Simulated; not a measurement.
## CH$_{5}$AlOSi: molecular dynamics

The run: molecular dynamics of CH$_{5}$AlOSi, SMILES C[SiH]1[O][AlH]1. Method and program: UKS PBE/6-31G*.

The geometry comes from this level: PBE0-D4/def2-TZVP. Figures and captions count atoms from 1; the log counts them from 0 in places.

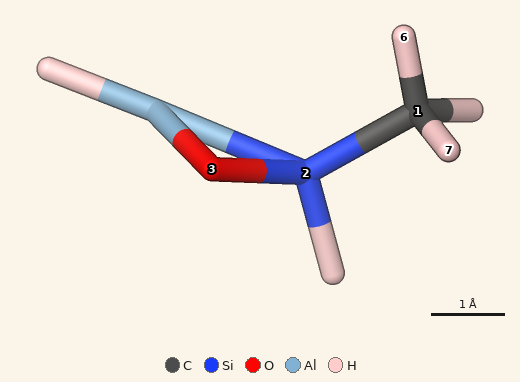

**Figure 1.** The starting structure (stick view, seen at a tilt; atoms are numbered from 1 in the order of the input). Sticks mark near contacts. Bond lengths as drawn: Al–H 1.58 Å, Al–O 1.74 Å, Al–Si 2.28 Å, C–H 1.09 Å, C–Si 1.86 Å, H–Si 1.49 Å and O–Si 1.68 Å.

The input:
```yaml
crystal:
  periodic: [false, false, false]
  atoms:
    - {symbol: C, position_ang: [-0.204247, 0.732054, -1.336568]}
    - {symbol: Si, position_ang: [0.042499, -0.628878, -0.087342]}
    - {symbol: O, position_ang: [1.159026, -0.299532, 1.130744]}
    - {symbol: Al, position_ang: [-0.217777, -0.539239, 2.174190]}
    - {symbol: H, position_ang: [-1.020080, 0.475475, -2.017930]}
    - {symbol: H, position_ang: [-0.435290, 1.686491, -0.861656]}
    - {symbol: H, position_ang: [0.705931, 0.850498, -1.933284]}
    - {symbol: H, position_ang: [0.336186, -1.886517, -0.836066]}
    - {symbol: H, position_ang: [-0.277946, -0.436453, 3.750913]}
basis:
  gaussian: {orbitals: "6-31G*"}
magnetization: {spin_polarized: true, initial_magnetization: 0}
hamiltonian: {xc: {name: PBE}}
md: {timestep: 1 fs, n_steps: 20, ensemble: nve, temperature: 700, initial_velocities: maxwell_boltzmann, seed: 552}
```

Hardware: 2 threads of Arm Neoverse V1, 23 GiB of memory available, shared host.

Run as:
```bash
dft run in.yaml --threads 2 --pin off --events-out ev --progress --plain --max-ram 4352MiB
```

What the program printed:
```
Functional definition: PBE
  name "PBE"
  cite "Perdew, Burke & Ernzerhof, Phys. Rev. Lett. 77, 3865 (1996) doi:10.1103/PhysRevLett.77.3865"
  parent pbe
  parameter kappa = 0.804
  parameter beta = 0.06672455060314922
  exchange = pbe_x(kappa = kappa, mu = beta*pi^2/3)
  correlation = pbe_c(beta = beta)
932 factors; their error is unknown
mean field evaluation 1: about -17615.2660 eV, gradient 5.6e1 eV
mean field evaluation 2: about -17467.2560 eV, gradient 1.5e2 eV
mean field evaluation 4: about -17627.1956 eV, gradient 1.7e1 eV
mean field evaluation 8: about -17628.3500 eV, gradient 2.0e-1 eV
mean field evaluation 16: about -17628.2879 eV, gradient 2.3e-4 eV
mean field -17628.28786901 eV, -647.8276303036 hartree, gradient 4.8e-5 eV, S^2 0.000000; 0 other end points of the search recorded, 0 dependent functions left out
the calculation of the forces begins
reference -17628.28791195 eV, -647.8276318813 hartree; 23, 23 occupied and 55, 55 virtual orbitals, 932 factors
md step     0: t =     0.00 fs  T =   700.0 K  F+E_penalty+E_count = -17628.28786901 eV  E_kin = 0.633374 eV  conserved = -17627.65449502 eV  (30 SCF iters)
these checks for a lower state are left out or cut short: starts, cluster_reference, orbital_swaps, neighbouring_geometries, increment
932 factors; their error is unknown
mean field -17628.24568743 eV, -647.8260801589 hartree, gradient 1.3e-5 eV, S^2 0.000000; 0 other end points of the search recorded, 0 dependent functions left out
[... from here on the field's lines of each further geometry are left out, up to the last ...]
md step     1: t =     1.00 fs  T =   661.7 K  F+E_penalty+E_count = -17628.24568743 eV  E_kin = 0.598763 eV  conserved = -17627.64692474 eV  (33 SCF iters)
md step     2: t =     2.00 fs  T =   517.7 K  F+E_penalty+E_count = -17628.10705747 eV  E_kin = 0.468458 eV  conserved = -17627.63859953 eV  (32 SCF iters)
md step     3: t =     3.00 fs  T =   398.5 K  F+E_penalty+E_count = -17627.99536327 eV  E_kin = 0.360576 eV  conserved = -17627.63478751 eV  (33 SCF iters)
md step     4: t =     4.00 fs  T =   372.9 K  F+E_penalty+E_count = -17627.97248205 eV  E_kin = 0.337449 eV  conserved = -17627.63503286 eV  (33 SCF iters)
md step     5: t =     5.00 fs  T =   438.1 K  F+E_penalty+E_count = -17628.03513620 eV  E_kin = 0.396394 eV  conserved = -17627.63874180 eV  (32 SCF iters)
md step     6: t =     6.00 fs  T =   528.4 K  F+E_penalty+E_count = -17628.12393474 eV  E_kin = 0.478116 eV  conserved = -17627.64581916 eV  (32 SCF iters)
md step     7: t =     7.00 fs  T =   533.2 K  F+E_penalty+E_count = -17628.13475232 eV  E_kin = 0.482494 eV  conserved = -17627.65225802 eV  (33 SCF iters)
md step     8: t =     8.00 fs  T =   389.3 K  F+E_penalty+E_count = -17627.99702719 eV  E_kin = 0.352236 eV  conserved = -17627.64479135 eV  (33 SCF iters)
md step     9: t =     9.00 fs  T =   245.9 K  F+E_penalty+E_count = -17627.85004024 eV  E_kin = 0.222471 eV  conserved = -17627.62756882 eV  (33 SCF iters)
md step    10: t =    10.00 fs  T =   310.3 K  F+E_penalty+E_count = -17627.91987724 eV  E_kin = 0.280725 eV  conserved = -17627.63915190 eV  (32 SCF iters)
md step    11: t =    11.00 fs  T =   447.3 K  F+E_penalty+E_count = -17628.05815064 eV  E_kin = 0.404725 eV  conserved = -17627.65342608 eV  (33 SCF iters)
md step    12: t =    12.00 fs  T =   439.6 K  F+E_penalty+E_count = -17628.04576934 eV  E_kin = 0.397726 eV  conserved = -17627.64804372 eV  (32 SCF iters)
md step    13: t =    13.00 fs  T =   316.2 K  F+E_penalty+E_count = -17627.92575440 eV  E_kin = 0.286113 eV  conserved = -17627.63964121 eV  (33 SCF iters)
md step    14: t =    14.00 fs  T =   199.6 K  F+E_penalty+E_count = -17627.81617953 eV  E_kin = 0.180591 eV  conserved = -17627.63558890 eV  (33 SCF iters)
md step    15: t =    15.00 fs  T =   162.9 K  F+E_penalty+E_count = -17627.78222997 eV  E_kin = 0.147407 eV  conserved = -17627.63482273 eV  (33 SCF iters)
md step    16: t =    16.00 fs  T =   220.8 K  F+E_penalty+E_count = -17627.83650717 eV  E_kin = 0.199794 eV  conserved = -17627.63671277 eV  (33 SCF iters)
md step    17: t =    17.00 fs  T =   338.0 K  F+E_penalty+E_count = -17627.94755007 eV  E_kin = 0.305792 eV  conserved = -17627.64175775 eV  (33 SCF iters)
md step    18: t =    18.00 fs  T =   429.4 K  F+E_penalty+E_count = -17628.03749411 eV  E_kin = 0.388575 eV  conserved = -17627.64891952 eV  (33 SCF iters)
md step    19: t =    19.00 fs  T =   399.0 K  F+E_penalty+E_count = -17628.01096315 eV  E_kin = 0.361067 eV  conserved = -17627.64989608 eV  (33 SCF iters)
the calculation of the forces begins
reference -17627.88627375 eV, -647.8128719498 hartree; 23, 23 occupied and 55, 55 virtual orbitals, 932 factors
932 factors; their error is unknown
mean field evaluation 192: about -17627.8862 eV, gradient 1.2e-1 eV
mean field -17627.88623126 eV, -647.8128703885 hartree, gradient 1.8e-5 eV, S^2 0.000000; 1 other end points of the search recorded, 0 dependent functions left out
the calculation of the forces begins
reference -17627.88627375 eV, -647.8128719498 hartree; 23, 23 occupied and 55, 55 virtual orbitals, 932 factors
md step    20: t =    20.00 fs  T =   278.1 K  F+E_penalty+E_count = -17627.88623126 eV  E_kin = 0.251587 eV  conserved = -17627.63464441 eV  (31 SCF iters)
```

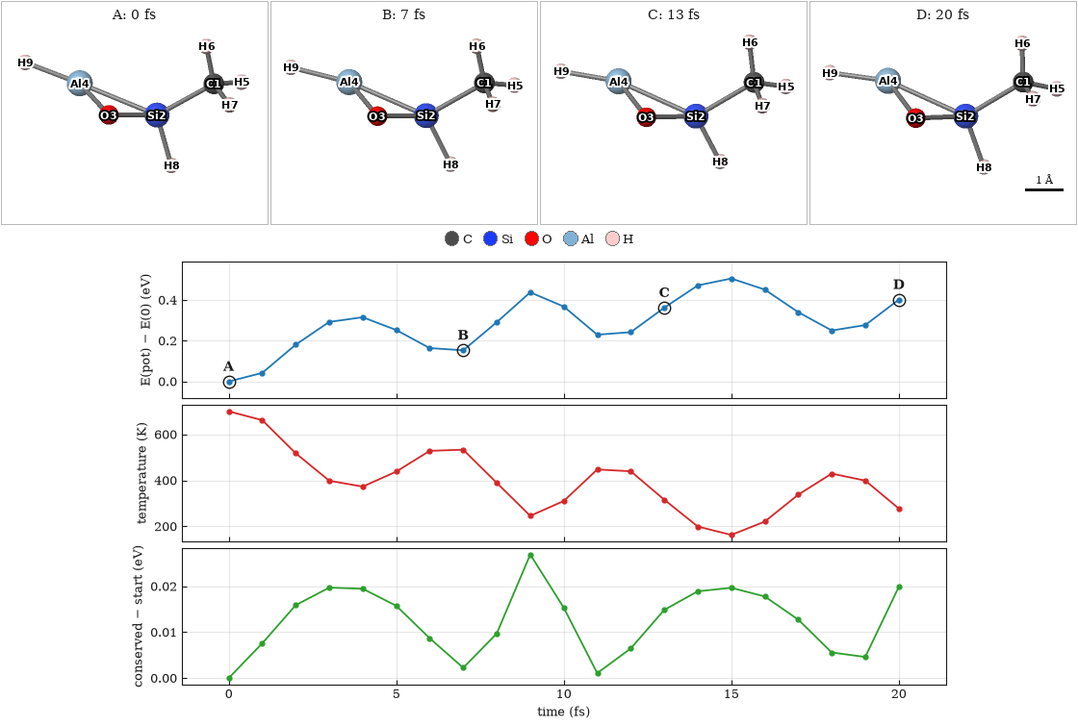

**Figure 2.** Frames of the molecular dynamics (ball-and-stick, seen at a tilt) above the curves, on which the letters mark them. The trajectory kept here has 21 frames over 20 fs. The temperature starts at 700 K, ranges from 163 to 700 K and averages 322 K over the second half. The potential energy ends 0.402 eV above its first value. The conserved quantity stays within 0.027 eV. After an unweighted best fit of the last frame on the first, the root-mean-square displacement is 0.18 Å, and H5 has moved furthest (0.30 Å).

```
Total energy: -17627.88627375 eV, -647.8128719498 hartree
Atom 0 at    -0.254944     0.768266    -1.342285 Å, force    -2.813611    -2.026963     0.291340 eV/Å
Atom 1 at     0.046808    -0.655628    -0.103138 Å, force     0.483321     0.332242     0.282256 eV/Å
Atom 2 at     1.277396    -0.327888     1.143331 Å, force    -1.931428    -0.357003    -0.276611 eV/Å
Atom 3 at    -0.267479    -0.502164     2.196422 Å, force     1.226847    -0.270557    -0.696852 eV/Å
Atom 4 at    -0.825028     0.471907    -2.251107 Å, force    -0.223058    -0.358545     0.432932 eV/Å
Atom 5 at    -0.701030     1.677208    -1.011171 Å, force    -0.436076     0.952305     0.817053 eV/Å
Atom 6 at     0.646863     0.970768    -1.748096 Å, force     3.835292     1.053491    -1.342508 eV/Å
Atom 7 at     0.277285    -1.934090    -0.951960 Å, force    -0.036740     0.504676     0.449993 eV/Å
Atom 8 at    -0.153643    -0.724810     3.777662 Å, force    -0.104548     0.170354     0.042399 eV/Å
Dipole moment:    -0.378083     0.147842    -0.096762 e Å
```

Trajectory as extended XYZ (Å, eV, eV/Å), 11 of the 21 frames kept, from step=0 to step=20:
```
9
Properties=species:S:1:pos:R:3:forces:R:3 step=0 time_fs=0.0 energy=-17628.28787 temperature=700.0
C    -0.2042    0.7321   -1.3366   -0.0133   0.0000  -0.0206
Si    0.0425   -0.6289   -0.0873   -0.6376  -0.2659  -0.5594
O     1.1590   -0.2995    1.1307    1.3612   0.3015   0.3197
Al   -0.2178   -0.5392    2.1742   -0.7542  -0.1441   0.4330
H    -1.0201    0.4755   -2.0179   -0.2659  -0.0594  -0.2328
H    -0.4353    1.6865   -0.8617   -0.0812   0.3162   0.1408
H     0.7059    0.8505   -1.9333    0.2859   0.0606  -0.2042
H     0.3362   -1.8865   -0.8361    0.0552  -0.2428  -0.1410
H    -0.2779   -0.4365    3.7509    0.0499   0.0338   0.2645
9
Properties=species:S:1:pos:R:3:forces:R:3 step=2 time_fs=2.0 energy=-17628.10706 temperature=517.7
C    -0.2251    0.7317   -1.3421    2.6769   1.4194  -0.0004
Si    0.0442   -0.6333   -0.0857   -0.4498  -0.3517  -0.8409
O     1.1757   -0.3004    1.1337    0.8588   0.1411   0.1580
Al   -0.2248   -0.5341    2.1753   -0.4611  -0.1640   0.5316
H    -1.0084    0.4565   -2.0352   -0.4114   0.0130  -0.5789
H    -0.4379    1.7284   -0.8387    0.0579  -0.8899  -0.5930
H     0.8371    0.8668   -1.9276   -2.3450  -0.2789   1.0331
H     0.3031   -1.8766   -0.9267    0.0403   0.0673   0.2713
H    -0.2597   -0.4822    3.7740    0.0336   0.0438   0.0191
9
Properties=species:S:1:pos:R:3:forces:R:3 step=4 time_fs=4.0 energy=-17627.97248 temperature=372.9
C    -0.2379    0.7356   -1.3476    2.8014   1.3279   0.0038
Si    0.0453   -0.6381   -0.0852   -0.2918  -0.3320  -1.0406
O     1.1945   -0.3010    1.1370    0.2991  -0.0155   0.0030
Al   -0.2326   -0.5292    2.1772   -0.1279  -0.1905   0.6021
H    -1.0107    0.4386   -2.0726    0.1192   0.2665  -0.1642
H    -0.4388    1.7390   -0.8369   -0.0448  -1.0495  -0.7506
H     0.8835    0.8731   -1.8852   -2.8142  -0.3429   0.9524
H     0.2716   -1.8644   -1.0070    0.0527   0.2700   0.6249
H    -0.2401   -0.5263    3.7978    0.0062   0.0660  -0.2308
9
Properties=species:S:1:pos:R:3:forces:R:3 step=6 time_fs=6.0 energy=-17628.12393 temperature=528.4
C    -0.2419    0.7435   -1.3532    1.5091  -0.0158  -0.1323
Si    0.0459   -0.6435   -0.0861   -0.2309  -0.1243  -1.0082
O     1.2140   -0.3015    1.1403   -0.2520  -0.1556  -0.1319
Al   -0.2405   -0.5246    2.1799    0.2126  -0.2257   0.5424
H    -1.0085    0.4307   -2.1160    0.6360   0.4587   0.4157
H    -0.4420    1.7121   -0.8623   -0.3733  -0.0835  -0.2442
H     0.8259    0.8666   -1.8080   -1.5845  -0.2038   0.1395
H     0.2423   -1.8425   -1.0639    0.1101   0.2526   0.7957
H    -0.2204   -0.5678    3.8130   -0.0270   0.0974  -0.3767
9
Properties=species:S:1:pos:R:3:forces:R:3 step=8 time_fs=8.0 energy=-17627.99703 temperature=389.3
C    -0.2417    0.7513   -1.3590   -2.1096  -1.6889   0.9651
Si    0.0463   -0.6489   -0.0884   -0.2238   0.2754  -0.7083
O     1.2329   -0.3025    1.1434   -0.7615  -0.2775  -0.2444
Al   -0.2481   -0.5203    2.1833    0.5322  -0.2566   0.3212
H    -0.9834    0.4396   -2.1446    0.5603   0.3597   0.4893
H    -0.4597    1.6831   -0.8963   -0.7314   1.1740   0.4676
H     0.7155    0.8533   -1.7282    2.5951   0.2716  -1.6576
H     0.2172   -1.8114   -1.0909    0.1977   0.0158   0.7389
H    -0.2016   -0.6056    3.8142   -0.0590   0.1266  -0.3718
9
Properties=species:S:1:pos:R:3:forces:R:3 step=10 time_fs=10.0 energy=-17627.91988 temperature=310.3
C    -0.2476    0.7541   -1.3616   -2.5392  -1.2273   1.9894
Si    0.0463   -0.6540   -0.0917   -0.1772   0.8195  -0.2070
O     1.2499   -0.3041    1.1458   -1.2136  -0.3773  -0.3467
Al   -0.2549   -0.5163    2.1873    0.8021  -0.2715  -0.0338
H    -0.9385    0.4615   -2.1564   -0.1348  -0.0332  -0.1445
H    -0.5039    1.6945   -0.9147   -0.5250   0.8317   0.3504
H     0.6978    0.8498   -1.7082    3.5839   0.4936  -1.8664
H     0.1997   -1.7800   -1.0901    0.2856  -0.3788   0.4724
H    -0.1852   -0.6386    3.8015   -0.0818   0.1432  -0.2138
9
Properties=species:S:1:pos:R:3:forces:R:3 step=12 time_fs=12.0 energy=-17628.04577 temperature=439.6
C    -0.2605    0.7532   -1.3582    1.7842   0.6514   1.3384
Si    0.0461   -0.6579   -0.0952   -0.0479   1.3507   0.3124
O     1.2641   -0.3066    1.1474   -1.5903  -0.4494  -0.4279
Al   -0.2606   -0.5128    2.1911    1.0070  -0.2644  -0.4528
H    -0.8984    0.4823   -2.1739   -0.6771  -0.3643  -0.7573
H    -0.5670    1.7354   -0.9209    0.1336  -0.4930  -0.2316
H     0.8017    0.8638   -1.7538   -0.8566   0.1821   0.0385
H     0.1931   -1.7632   -1.0714    0.3389  -0.7554   0.1337
H    -0.1718   -0.6661    3.7809   -0.0920   0.1422   0.0466
9
Properties=species:S:1:pos:R:3:forces:R:3 step=14 time_fs=14.0 energy=-17627.81618 temperature=199.6
C    -0.2686    0.7542   -1.3506    2.5950   1.2157   0.0023
Si    0.0459   -0.6601   -0.0983    0.1210   1.5550   0.6042
O     1.2744   -0.3102    1.1480   -1.8631  -0.4867  -0.4602
Al   -0.2649   -0.5096    2.1944    1.1475  -0.2423  -0.8201
H    -0.8815    0.4904   -2.2168   -0.2324  -0.2621  -0.1105
H    -0.6256    1.7593   -0.9349    0.5756  -1.1187  -0.4223
H     0.8813    0.8852   -1.8010   -2.5787   0.0396   0.9328
H     0.1993   -1.7745   -1.0471    0.3281  -0.8299  -0.0200
H    -0.1619   -0.6882    3.7620   -0.0931   0.1293   0.2938
9
Properties=species:S:1:pos:R:3:forces:R:3 step=16 time_fs=16.0 energy=-17627.83651 temperature=220.8
C    -0.2686    0.7588   -1.3431    1.9659   0.5318  -1.5012
Si    0.0458   -0.6601   -0.1006    0.2646   1.2776   0.5763
O     1.2802   -0.3150    1.1474   -2.0068  -0.4788  -0.4445
Al   -0.2675   -0.5068    2.1964    1.2257  -0.2306  -0.9989
H    -0.8734    0.4885   -2.2631    0.3220  -0.0865   0.8886
H    -0.6634    1.7430   -0.9638    0.5309  -0.6941  -0.1185
H     0.8661    0.9085   -1.8141   -2.4521   0.0366   1.0882
H     0.2178   -1.8166   -1.0229    0.2419  -0.4793   0.1174
H    -0.1555   -0.7054    3.7540   -0.0921   0.1232   0.3926
9
Properties=species:S:1:pos:R:3:forces:R:3 step=18 time_fs=18.0 energy=-17628.03749 temperature=429.4
C    -0.2624    0.7650   -1.3402    0.5449  -0.9030  -1.7499
Si    0.0460   -0.6584   -0.1022    0.3708   0.7606   0.4056
O     1.2812   -0.3209    1.1458   -2.0232  -0.4304  -0.3836
Al   -0.2684   -0.5043    2.1971    1.2510  -0.2435  -0.9332
H    -0.8544    0.4828   -2.2775    0.3034  -0.1221   1.1213
H    -0.6821    1.7020   -0.9965   -0.0121   0.4644   0.4868
H     0.7612    0.9337   -1.7874   -0.4442   0.2684   0.4209
H     0.2455   -1.8765   -0.9939    0.1058   0.0670   0.3478
H    -0.1527   -0.7178    3.7606   -0.0965   0.1386   0.2842
9
Properties=species:S:1:pos:R:3:forces:R:3 step=20 time_fs=20.0 energy=-17627.88623 temperature=278.1
C    -0.2549    0.7683   -1.3423   -2.8136  -2.0270   0.2913
Si    0.0468   -0.6556   -0.1031    0.4833   0.3322   0.2823
O     1.2774   -0.3279    1.1433   -1.9314  -0.3570  -0.2766
Al   -0.2675   -0.5022    2.1964    1.2268  -0.2706  -0.6969
H    -0.8250    0.4719   -2.2511   -0.2231  -0.3585   0.4329
H    -0.7010    1.6772   -1.0112   -0.4361   0.9523   0.8171
H     0.6469    0.9708   -1.7481    3.8353   1.0535  -1.3425
H     0.2773   -1.9341   -0.9520   -0.0367   0.5047   0.4500
H    -0.1536   -0.7248    3.7777   -0.1045   0.1704   0.0424
```

Key numbers:

| quantity | value |
| --- | --- |
| outcome | finished |
| mean temperature over the second half | 322 K |
| trajectory | 20 steps, 20 fs |
| ensemble | nve |
| temperature in the input | 700 K |
| time step | 1 fs |
| potential energy (last step) | −17627.8863 eV |
| SCF solution under orbital rotations (last step) | stable |
| largest force (length of the vector) (last step) | 4.198 eV/Å |
| dipole moment (last step) | 2.00 D |
| wall time | 48 s (CPU time 93 s) |
| peak memory | 0.4 GiB |

Notes:

So short a trajectory is not equilibrated.
